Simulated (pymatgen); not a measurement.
# What a change of the lattice constants does to the lines of Mn₃SbN

Mn₃SbN (space group Pm3̄m, No. 221), a = 3.913 Å (computed by DFT). Kinematic patterns for X-rays of 0.4959 Å, computed for this cell and for copies with all axes scaled by −2.0 % and +2.0 %.

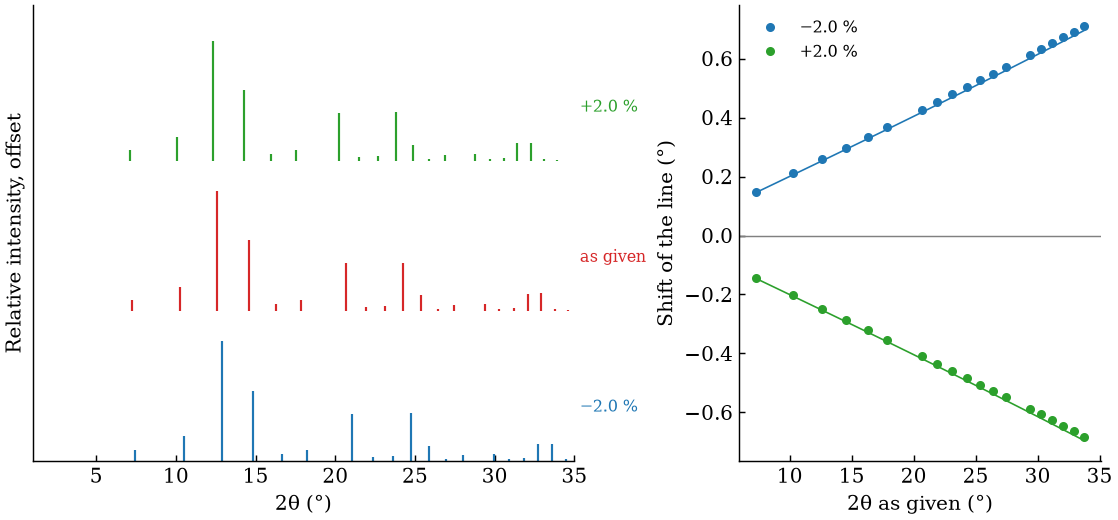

When every axis shrinks by 2.0 %, (100) at 7.27° moves by 0.15° and (421) at 33.76° by 0.71°. Differentiating Bragg's law gives Δ(2θ) = −2 tan θ · Δd/d (the curves on the right), so the same strain shifts lines at high angles most. That's why lattice constants are best taken from them. Whether Mn₃SbN takes this structure at room conditions isn't tested here.

Wall times of the underlying runs (pymatgen, X-ray powder pattern, Mn3SbN): 3 runs, 1.3 to 1.4 s each, on 1 thread of Arm Neoverse V2, shared host.
